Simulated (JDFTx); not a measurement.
## Energy of Co along an even scaling of the cell

System: Co (P6₃/mmc, 2 atoms in the cell).
Method: Kohn-Sham DFT of a periodic cell, PBE, PseudoDojo-SR-PBE-0.5-standard, spin-polarised (JDFTx 1.7.0 (patched build)).

The 7 runs differ only in the geometry, by an even scaling of the cell at fixed fractional positions. The structure derives from a Materials Project entry.

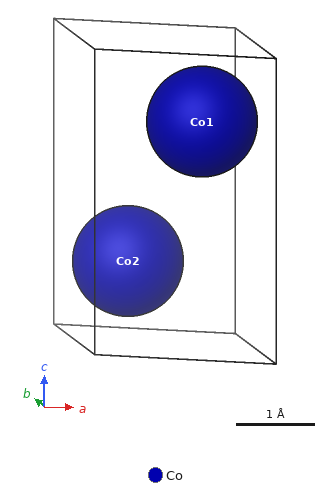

Figure 1. The structure of run 4 (spheres-only view of the cell of the calculation, seen slightly off an axis; atoms are numbered from 1 in the order of the input).

## Input of run 4
```
lattice \
    4.6714027971    -2.3357013986     0.0000000000 \
    0.0000000000     4.0455534936     0.0000000000 \
    0.0000000000     0.0000000000     7.5988610189
coords-type Lattice
ion Co     0.6666666667     0.3333333333     0.7500000000 1
ion Co     0.3333333333     0.6666666667     0.2500000000 1

ion-species pseudo/Co.upf
elec-cutoff 48
elec-ex-corr gga-PBE
kpoint-folding 12 12 7
elec-smearing Fermi 0.0018374661
elec-n-bands 26
spintype z-spin
initial-magnetic-moments Co 2 2
elec-initial-magnetization 4 no
electronic-SCF nIterations 100 energyDiffThreshold 1e-08
electronic-minimize nIterations 30 energyDiffThreshold 1e-7
forces-output-coords Cartesian

dump-name run.$VAR
dump End Ecomponents EigStats BandEigs Kpoints Forces Stress
```

Command:
```bash
jdftx -c 4 -i Co.in -o Co.out
```

Lattice vectors (Å) and fractional positions of run 4:
```
   2.472000    0.000000    0.000000
  -1.236000    2.140815    0.000000
   0.000000    0.000000    4.021144
Co  0.666667  0.333333  0.750000
Co  0.333333  0.666667  0.250000
```

Run 6 differs from it as follows:
```diff
-    4.6714027971    -2.3357013986     0.0000000000 \
-    0.0000000000     4.0455534936     0.0000000000 \
-    0.0000000000     0.0000000000     7.5988610189
+    4.7328756730    -2.3664378365     0.0000000000 \
+    0.0000000000     4.0987905656     0.0000000000 \
+    0.0000000000     0.0000000000     7.6988574996
```

## Results, with one run withheld

```tsv
run	volume per atom (Å³)	free energy per atom, from the lowest run given (meV)	pressure (GPa)
1	10.002	55.93	21.44
2	10.215	31.36	15.49
3	10.427	14.32	10.10
4	10.640	4.09	5.23
5	10.853	0.00	0.84
6	11.066	?	?
7	11.279	7.77	−6.71
```

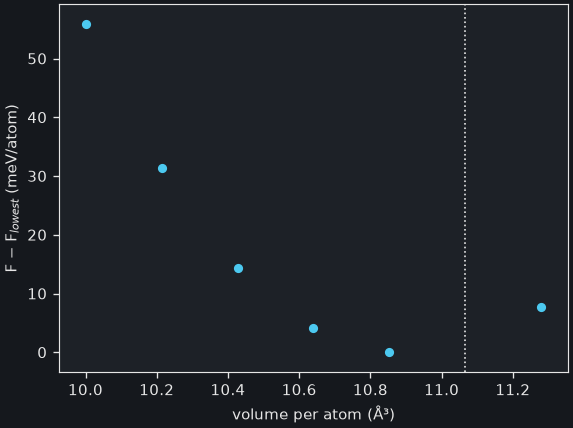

Figure 2. Free energy per atom of the runs given; the dotted line marks run 6.

Fit the runs given and predict run 6.

A cubic polynomial in V^(−2/3) (the Birch–Murnaghan form), fitted to the 6 runs given, misses them by at most 0.04 meV per atom. With x = V^(−2/3) − 0.20782 Å⁻², it reads F = 7.4057 + 3422 x + 3.8832e+05 x² + 3.3818e+05 x³ (meV per atom). At run 6 it gives 1.39 meV per atom, and the run itself gives 1.30. The slope of the fit gives a pressure −dF/dV of −3.00 GPa there, and the run prints −3.09 GPa. The two needn't agree exactly: the fit is approximate, and the printed stress is taken on a finite basis. The fit has its minimum at 10.902 Å³ per atom, where V d²F/dV² gives 207 GPa. Cell shape and fractional positions are held, so this is the stiffness under even scaling; the relaxed bulk modulus wasn't computed.

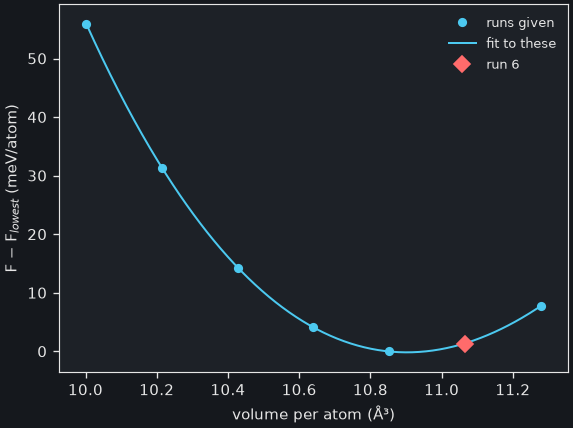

Figure 3. The fit and the withheld run.

## Some lines of the output (run 6)
```
[...]
unit cell volume = 149.351
     Etot =     -284.9787950002407229
        F =     -284.9793550740111527
	HOMO-LUMO gap: +0.000242
	Optical gap  : +0.008640 at state 139 ( [ +0.166667 +0.416667 +0.428571 ] spin -1 )
```

Time and hardware: 7 timed runs behind this (PBE equation of state; inputs of 2 atoms) took 85 to 95 s of wall time each (median 89 s), on 4 threads of Arm Neoverse V1. The hosts were shared, so the times are rough.
